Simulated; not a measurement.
## Single-point calculation of BP

- system: BP (F-43m, 2 atoms in the cell)
- method: DFT, HSE06, plane waves, PAW, no spin polarisation (unnamed code)

The structure derives from an entry of the Crystallography Open Database. The geometry comes from this level: r2SCAN. Figures and captions count atoms from 1; the log counts them from 0 in places.

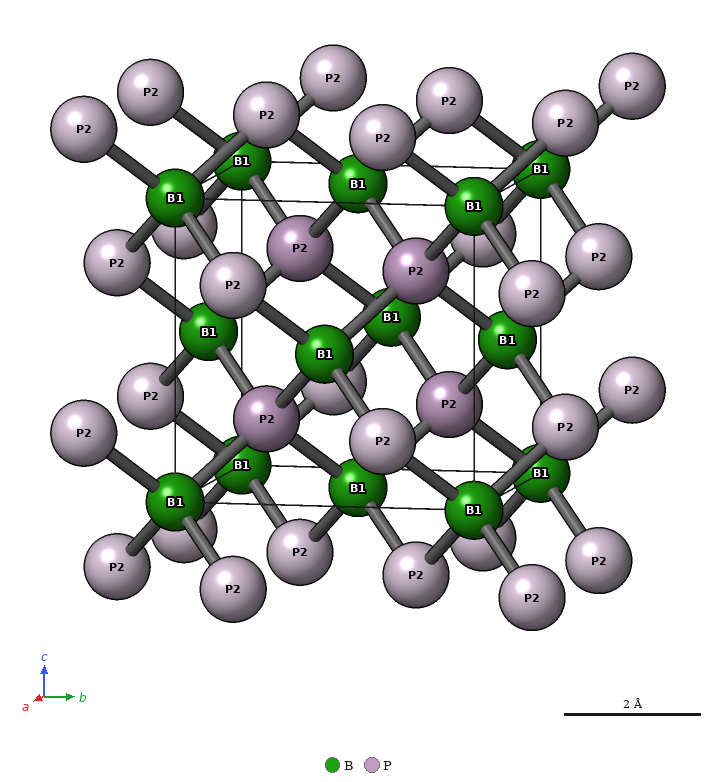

The structure (ball-and-stick view of the cell 4 times as large as that of the calculation, set on its symmetry axes, seen slightly off an axis; neighbours outside the cell are drawn fainter; atoms are numbered from 1 in the order of the input).

### Input file
```yaml
crystal:
  lattice:
    - [0.0, 2.2683155501, 2.2683155501]
    - [2.2683155501, 0.0, 2.2683155501]
    - [2.2683155501, 2.2683155501, 0.0]
  atoms:
    - { symbol: B, position: [0.0, 0.0, 0.0] }
    - { symbol: P, position: [0.25, 0.25, 0.25] }
kpoints:
  mp_grid: { grid: [6, 6, 6] }
  band_path:
    path:
      - [0.0, 0.0, 0.0]
      - [-0.5, -0.5, 0.0]
      - [-0.375, -0.375, 0.25]
      - [-0.375, 0.0, 0.375]
      - [0.0, 0.0, 0.5]
      - [-0.5, -0.25, 0.25]
      - [0.0, 0.414062, 0.414062]
    npoints: 1
hamiltonian:
  xc: hse06
scf:
  occupations: { method: fixed }
  n_extra_bands: 4
output:
  forces: true
  stress: true
  eigenvalues: true
  write_density: true
  write_potential: true
  elf: true
  volumetric_format: npy
```

Launch command:
```bash
dft run input.yaml --threads 4 --pin off --max-ram 3686MiB --backend cpu --events-out ev --progress --plain --runs-dir out
```

### Log
```
Warning: output.stress: scf.convergence.dr2_threshold = 1e-7 eV (the SCF's general default) is looser than the 2e-10 eV advised for a printed stress (1e-10 eV for each atom of the cell: 2). What an SCF threshold leaves in a stress goes as its square root, and in the free energy as the threshold itself, and one threshold admits the most on a small cell: of the crystals measured, under no hybrid functional and no lock of the moments, on runs that ended without the residual-converged pass, on stresses that held no estimate of that error, the worst erred by over 100 MPa in a component at 1e-7 eV an atom and by under 5 at 1e-10. Set scf.convergence.dr2_threshold to 2e-10 eV or tighter. The threshold is an SCF's pass mark: one that does not reach it within its budget of iterations ends unconverged, or closes short of it on a stop that the run arms, and scf.convergence.dr2_threshold's page says what that costs each kind of run
Warning: output.stress: scf.exx.energy_threshold = 1e-6 eV is looser than the 2e-8 eV advised for a stress under a hybrid functional (1e-8 eV for each atom of the cell: 2). Every SCF of the exchange loop can meet its threshold on dr2 while the loop round them stops early: no threshold on dr2 bounds what that leaves in the stress. Set scf.exx.energy_threshold to 2e-8 eV or tighter. The threshold is the loop's pass mark: a loop that does not reach it within its budget of cycles ends unconverged, and scf.exx.energy_threshold's page has the law
scf.n_extra_bands = 4 over 4 filled bands (N_el = 8.0): the run solves 8 bands
Engine: dft, aarch64-unknown-linux-gnu
Pseudopotentials: kind: paw
Pseudopotential: B, paw, valence charge 3, recommended cutoff 420 eV (normal), B.paw
Pseudopotential: P, paw, valence charge 5, recommended cutoff 420 eV (normal), P.paw
Functional definition: HSE06
  parameter a = 0.25
  parameter omega = 0.11/bohr
  exchange = pbe_x - a*pbe_x_sr(omega) + a*exact_x_sr(omega)
  correlation = pbe_c
davidson cushion auto → on  (no smearing: the cushion is to keep the highest requested band from converging to the state above it; pin scf.eigensolver.cushion to override)
Crystal: 2 atoms, lattice volume = 23.342 Å³
Basis set: ecut = 420 eV, 459 PW (Γ), exchange–correlation on 48×48×48 points (8 copies of the dense FFT grid, shifted against one another)
Bands: 8, of which v1, the nominal top of the filled ones, is band 4 counted from 1 (3 counted from 0)
Symmetry: 24 space group operations
Space group: F-43m (ITA 216), of the structure as read, at distance tolerance 2.9e-5 Å
k-points: 16 of 216 (time reversal used)
Non-local potential: B, projectors of the file, l = 0: 2, l = 1: 2, l = 2: 1
Non-local potential: P, projectors of the file, l = 0: 2, l = 1: 2, l = 2: 2
PAW form: soft (Blöchl's): semilocal exchange-correlation on the pseudo side does not see the compensation charge
PAW frozen core: B, regenerated for the run's functional, and the local potential with it (the file was generated under x = pbe(κ = 0.804, μ = 0.2195149727645171), c = pbe(β = 0.06672455060314922))
PAW frozen core: P, regenerated for the run's functional, and the local potential with it (the file was generated under x = pbe(κ = 0.804, μ = 0.2195149727645171), c = pbe(β = 0.06672455060314922))
PAW one-centre angular grid: B, 110 points (default); XC on 64 Gauss nodes
PAW one-centre angular grid: P, 110 points (default); XC on 64 Gauss nodes
Initial density: superposition of atomic densities (neutral atoms: chi_scale 0, normalization atom), corrected by the library's trained network
Initial wavefunctions: pseudopotential atomic-orbital guess
Functional: x = pbe(κ = 0.804, μ = 0.2195149727645171), c = pbe(β = 0.06672455060314922), warm-up for x = pbe(κ = 0.804, μ = 0.2195149727645171) + 0.25 (exact − pbe) at short range (hse, ω = 0.20786987370883472 Å⁻¹), c = pbe(β = 0.06672455060314922); HSE06 as pw.x's `hse` composes it (authors' and Libxc's form: `xc: wpbeh`)
SCF iter   1: F=—  HF=-912.424886 eV  |F-HF|=—  |Δ(HF+E_count)|=         —  Δρ=9.75e-4  dr2=7.12e-5  ethr=1.77e-3  ⟨swp⟩=2.0  Hψ=1002  notcnv=0
preconditioner: auto → none  [insulator: Δε(μ)=1.323 eV  Ē_g=12.810 eV  n_scr=0 (ndim 8)  ℏωp=21.7 eV  f_vac=0.000]
SCF iter   2: F=-912.425009 eV  HF=-912.424974 eV  |F-HF|=3.44e-5  |Δ(HF+E_count)|=   8.81e-5  Δρ=4.66e-4  dr2=1.19e-5  ethr=8.91e-7  ⟨swp⟩=3.6  Hψ=389  notcnv=0
SCF 1 stopped early in 2 iterations: F = -912.425009 eV  dr2 = 1.19e-5
  greatest PAW one-centre occupation: 0.773 electrons in one spin orbital (limit 2), on the P atom at site 1 (counted from 0), in its partial waves of l = 0
Initial density: handed on by an earlier stage of this run
Initial wavefunctions: those handed on with the density
Functional: x = pbe(κ = 0.804, μ = 0.2195149727645171) + 0.25 (exact − pbe) at short range (hse, ω = 0.20786987370883472 Å⁻¹), c = pbe(β = 0.06672455060314922); HSE06 as pw.x's `hse` composes it (authors' and Libxc's form: `xc: wpbeh`)
Exchange kernel: α = 0.2500, screened, ω = 0.2079 Å⁻¹, Wigner–Seitz truncation, v(0) = 1042.6584 eV·Å³, q-mesh 6×6×6, nearest image of the exchange supercell L = 19.25 Å, pair-density grid 12×12×12, without the augmentation charges, whose exchange is taken in its separable form by FFT convolution over the k-point mesh (sized by the pseudopotential files, 18×18×18 at the most), smooth part of the exact exchange by density-matrix convolution
Frozen-core exchange: fock
SCF iter   1: F=—  HF=-913.114989 eV  |F-HF|=—  |Δ(HF+E_count)|=         —  Δρ=4.37e-3  dr2=2.57e-3  ethr=1.49e-6  ⟨swp⟩=6.4  Hψ=733  notcnv=0
preconditioner: auto → none  [insulator: Δε(μ)=2.010 eV  Ē_g=14.600 eV  n_scr=0 (ndim 8)  ℏωp=21.7 eV  f_vac=0.000]
SCF iter   2: F=—  HF=-913.113956 eV  |F-HF|=—  |Δ(HF+E_count)|=   1.03e-3  Δρ=1.95e-3  dr2=6.08e-4  ethr=1.49e-6  ⟨swp⟩=3.3  Hψ=453  notcnv=0
SCF iter   3: F=—  HF=-913.115926 eV  |F-HF|=—  |Δ(HF+E_count)|=   1.97e-3  Δρ=6.55e-4  dr2=5.33e-5  ethr=1.49e-6  ⟨swp⟩=3.2  Hψ=447  notcnv=0
iter 4 solved again at ethr=1.17e-8 eV; its pass at ethr=5.97e-7 eV (dr2=9.36e-7 eV) is discarded
SCF iter   4: F=—  HF=-913.115908 eV  |F-HF|=—  |Δ(HF+E_count)|=   1.80e-5  Δρ=9.11e-5  dr2=4.33e-6  ethr=1.17e-8  ⟨swp⟩=2.9  Hψ=679  notcnv=0
SCF iter   5: F=-913.115935 eV  HF=-913.115936 eV  |F-HF|=5.71e-7  |Δ(HF+E_count)|=   2.77e-5  Δρ=8.05e-5  dr2=1.13e-6  ethr=1.15e-8  ⟨swp⟩=3.4  Hψ=451  notcnv=0
SCF 2 stopped early in 5 iterations: F = -913.115935 eV  dr2 = 1.13e-6
  greatest PAW one-centre occupation: 0.770 electrons in one spin orbital (limit 2), on the P atom at site 1 (counted from 0), in its partial waves of l = 0
hybrid outer 1: dexx = +2.346e-3 eV, tail = 3.57e-6 eV
Exchange kernel: α = 0.2500, screened, ω = 0.2079 Å⁻¹, Wigner–Seitz truncation, v(0) = 1042.6584 eV·Å³, q-mesh 6×6×6, nearest image of the exchange supercell L = 19.25 Å, pair-density grid 12×12×12, without the augmentation charges, whose exchange is taken in its separable form by FFT convolution over the k-point mesh (sized by the pseudopotential files, 18×18×18 at the most), smooth part of the exact exchange by density-matrix convolution
Frozen-core exchange: fock
SCF iter   1: F=—  HF=-913.115927 eV  |F-HF|=—  |Δ(HF+E_count)|=         —  Δρ=1.45e-5  dr2=4.51e-8  ethr=2.23e-7  ⟨swp⟩=2.2  Hψ=326  notcnv=0
preconditioner: auto → none  [insulator: Δε(μ)=2.063 eV  Ē_g=14.611 eV  n_scr=0 (ndim 8)  ℏωp=21.7 eV  f_vac=0.000]
SCF iter   2: F=-913.115927 eV  HF=-913.115927 eV  |F-HF|=7.99e-10  |Δ(HF+E_count)|=   4.24e-9  Δρ=4.75e-6  dr2=3.59e-9  ethr=5.36e-10  ⟨swp⟩=3.2  Hψ=448  notcnv=0
SCF 3 converged in 2 iterations: F = -913.115927 eV  dr2 = 3.59e-9
  Residual-converged pass: ⟨swp⟩=2.8  Hψ=278  notcnv=0  max |occ|·‖R‖ = 2.4e-6 eV (tolerance 2.4e-6 eV)  dr2=3.59e-9  dr2_onsite=8.91e-11  max |Δocc| = 0.0e0
```

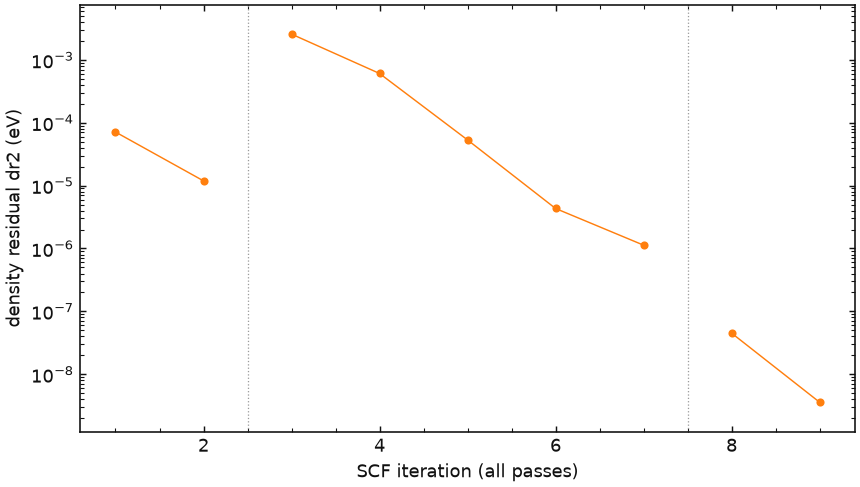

Convergence of the self-consistent field: density residual dr2 against the SCF iteration. The run starts with a semilocal functional; after that each stretch between dotted lines is one SCF of the hybrid functional between two exact rebuilds of the exchange operator by the outer loop. Early passes are stopped at a loose threshold. The passes take 2, 5 and 2 iterations.

```
hybrid outer 2: dexx = +2.297e-8 eV, tail = 7.60e-9 eV, Δε = 1.58e-3 eV (about 1.09e-4 eV left of the loop's levels)
NSCF: frozen V_eff on 7 k-points
hybrid SCF converged: 2 outer / 7 inner (+2 warm-up), last move |dexx| = 2.30e-8 eV, tail = 7.60e-9 eV
Stability not checked: this state was not tested for a lower state beside it, because the functional holds exact exchange (a hybrid, or Hartree-Fock), whose exchange loop this test does not read (fock_operator; see scf.lower_state_search)
Free energy (F): -913.115927 eV
Frozen-core exchange: fock
Harris-Foulkes:  -913.115927 eV  (|F-HF|=7.99e-10)
Internal energy: -913.115927 eV  (E = F + TS)
E sigma→0 (E₀):  -913.115927 eV
Fermi energy:    8.864186 eV
--- Per-component energies (eV) ---
  E_band       = 13.615266
  E_kinetic    = 121.565144
  E_local      = -66.897119  (includes V_loc(G=0)·N_el)
  E_nonlocal   = 44.265990
  E_hartree    = 17.012902
  E_xc         = -77.469309
  E_vxc        = -81.593564  (∫ρ·V_xc dr)
  E_exx        = -13.743674  (= α·E_x^exact, valence–valence)
  E_paw        = -652.183990  (= ΣΔE_a)
  E_vpaw       = -10.263526  (= ΣTr[D̂ρ^β])
  E_aug_tail   = 0.000001  (compensation charges beyond the density's cutoff)
  E_ewald      = -285.577663
  E_core_change = -0.088209  (= ΣΔE_core)
  E_smearing   = -0.000000  (= −TS)
  E_closure    = -0.000000  (closes the sum)
  Σ components = -913.115927   (vs F -913.115927, Δ=-1.14e-13)
--- Forces (eV/Å), atoms counted from 1 ---
  atom   1  B      0.00000000    -0.00000000     0.00000000
  atom   2  P     -0.00000000     0.00000000    -0.00000000
  max |Σ_I F_I| component: 2.22e-16 eV/Å
--- Stress (GPa, compression-positive) ---
       -1.332855      -0.000000      -0.000000
       -0.000000      -1.332855       0.000000
       -0.000000       0.000000      -1.332855
  P = ⅓ Tr σ = -1.3329 GPa (-13.329 kbar)
--- Band table (eV; the first three rows and the last of 16) ---
  k-point 0: bands = ["-8.2328", "8.8642", "8.8642", "8.8642", "13.2077", "13.2077", "13.2077", "17.5688"]
  k-point 1: bands = ["-7.6859", "5.7817", "8.1555", "8.1555", "13.8443", "14.1765", "14.1765", "18.9088"]
  k-point 2: bands = ["-6.1249", "1.4336", "7.2591", "7.2591", "13.7281", "14.7551", "14.7551", "20.3027"]
  k-point 15: bands = ["-2.6122", "-0.3261", "3.0718", "3.2076", "13.5958", "14.2441", "19.3647", "20.0302"]
```

### File bands.tsv
```
# k_distance	band_0	band_1	band_2	band_3	band_4	band_5	band_6	band_7
# fermi_ev = 8.864186
# lock_threshold_ev = 1e-6
# [0, 0, 0] at k_distance = 0.000000
# [-0.5, -0.5, 0] at k_distance = 1.384989
# [-0.375, -0.375, 0.25] at k_distance = 1.874657
# [-0.375, 0, 0.375] at k_distance = 2.722786
# [0, 0, 0.5] at k_distance = 3.570915
# [-0.5, -0.25, 0.25] at k_distance = 4.550251
# [0, 0.414062, 0.414062] at k_distance = 6.007892
# levels_relative_to = fermi_ev
# free_energy_ev = -913.115927
# largest_residual_norms_ev = 4.976e-4 2.178e-4 2.595e-4 2.871e-4 4.367e-4 5.604e-4 4.643e-4 4.933e-4
0.000000	-17.096956	0.000000	0.000000	0.000000	4.343512	4.343512	4.343512	8.704587
1.384989	-11.696811	-9.578532	-4.528511	-4.528511	2.063183	2.409644	13.801105	13.801105
1.874657	-11.710609	-9.111757	-6.806861	-3.851124	2.934916	7.056642	11.214437	12.134984
2.722786	-11.710609	-9.111757	-6.806861	-3.851124	2.934916	7.056642	11.214437	12.134984
3.570915	-13.428091	-10.004132	-1.933965	-1.933965	4.744375	5.719157	5.719157	11.355002
4.550251	-11.393516	-9.014518	-6.195222	-5.976195	6.325351	7.761594	8.529605	8.726558
6.007892	-12.822102	-8.226353	-4.341114	-4.341114	1.964275	2.989891	12.841464	12.841464
```

### File rho_z.tsv
```
# z_ang	rho[e/angstrom^3]
# format = dft-planar-average/11
# lattice	0.000000000	2.268315550	2.268315550
# lattice	2.268315550	0.000000000	2.268315550
# lattice	2.268315550	2.268315550	0.000000000
# sites	2
# site	5	0.000000000	0.000000000	0.000000000
# site	15	1.134157775	1.134157775	1.134157775
0.000000	4.514855e-1
0.133662	4.947900e-1
0.267324	5.223746e-1
0.400985	5.273916e-1
0.534647	5.094822e-1
0.668309	4.742761e-1
0.801971	4.304336e-1
0.935632	3.868009e-1
1.069294	3.499687e-1
1.202956	3.221132e-1
1.336618	3.007203e-1
1.470280	2.813032e-1
1.603941	2.611296e-1
1.737603	2.408524e-1
1.871265	2.233390e-1
2.004927	2.115515e-1
2.138588	2.074140e-1
2.272250	2.119010e-1
2.405912	2.252957e-1
2.539574	2.471393e-1
2.673236	2.764550e-1
2.806897	3.124160e-1
2.940559	3.546379e-1
3.074221	4.022010e-1
```

### File v_z.tsv
```
# z_ang	v_es[eV]	v_tot[eV]
# format = dft-planar-average/11
# xc	hse06
# density_cutoff_ev	1680
# datasets	B=:simpson_from_first_knot:soft:fock:shift=0	P=:simpson_from_first_knot:soft:fock:shift=0
# lattice	0.000000000	2.268315550	2.268315550
# lattice	2.268315550	0.000000000	2.268315550
# lattice	2.268315550	2.268315550	0.000000000
# sites	2
# site	5	0.000000000	0.000000000	0.000000000
# site	15	1.134157775	1.134157775	1.134157775
0.000000	-2.214014e0	-1.221871e1
0.133662	-3.979767e0	-1.425304e1
0.267324	-5.304782e0	-1.576690e1
0.400985	-6.015650e0	-1.659657e1
0.534647	-6.093839e0	-1.671757e1
0.668309	-5.682511e0	-1.624265e1
0.801971	-4.968139e0	-1.533494e1
0.935632	-4.007510e0	-1.405746e1
1.069294	-2.678910e0	-1.231443e1
1.202956	-8.589220e-1	-1.004047e1
1.336618	1.377795e0	-7.377284e0
1.470280	3.799015e0	-4.576533e0
1.603941	6.096054e0	-1.947406e0
1.737603	7.959348e0	1.790322e-1
1.871265	9.220753e0	1.623934e0
2.004927	9.901692e0	2.407942e0
2.138588	1.012994e1	2.648631e0
2.272250	9.931689e0	2.373618e0
2.405912	9.192208e0	1.467439e0
2.539574	7.846238e0	-1.490967e-1
2.673236	6.004145e0	-2.351173e0
2.806897	3.924238e0	-4.846477e0
2.940559	1.827524e0	-7.388829e0
3.074221	-2.296762e-1	-9.876084e0
```

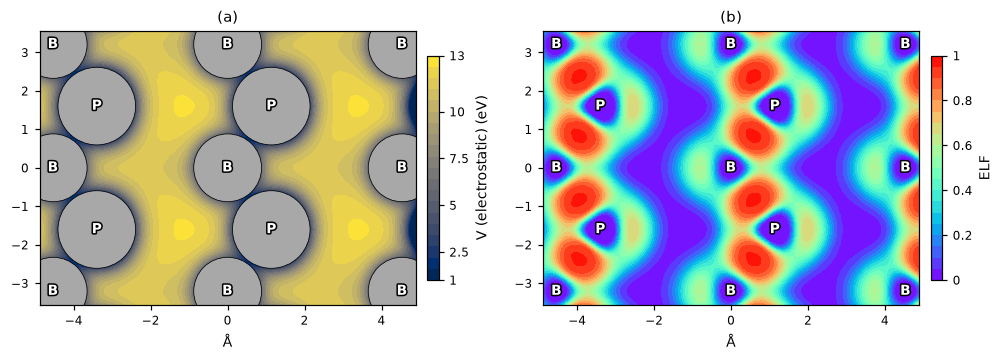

(a) electrostatic potential (local pseudopotential plus Hartree) felt by an electron; (b) electron localisation function on the (101) plane of the conventional cell. Grey discs, where drawn, cover atomic cores. B–P (1.96 Å): the ELF peaks at about 0.95 between the atoms, which marks localised, shared-pair bonding. Outside the cores the potential energy rises away from the atoms and is highest about 2.0 Å from the nearest atoms; outside the discs it spans about 11 eV, and its zero is arbitrary. Core electrons are frozen (PAW), so the fields are smoothed inside the atomic spheres.

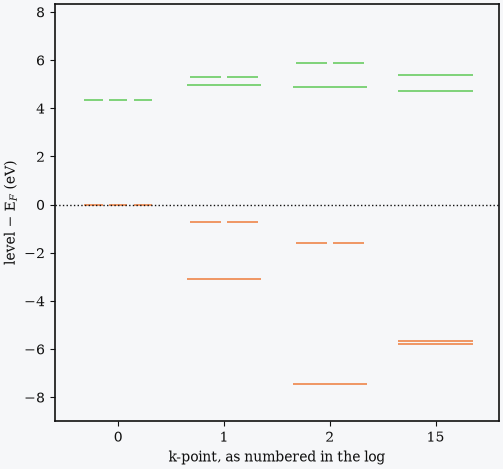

Kohn–Sham levels near the Fermi level (dotted) at the few k-points that the log prints; levels within 0.02 eV of each other stand side by side. Among these points the highest filled and lowest empty levels are 4.34 eV apart; the gap on the full mesh, 2.06 eV, has an edge at a point that isn't printed.

### Summary

```tsv
quantity	value
outcome	converged
space group (tolerance 0.01 Å)	F-43m (216)
electrons treated	8
free energy	−913.1159 eV
Fermi energy	8.864 eV
gap on the k-point mesh	2.06 eV
pressure	−1.33 GPa
largest force (length of the vector)	under 0.001 eV/Å
hardware	4 threads of Arm Neoverse V1, 24 GiB of memory available, shared host
wall time	8.5 s (CPU time 30 s)
peak memory	0.59 GiB
```

### Notes

The program warns: the exchange loop's threshold is looser than advised for the stress; the SCF threshold is looser than advised for the printed stress.
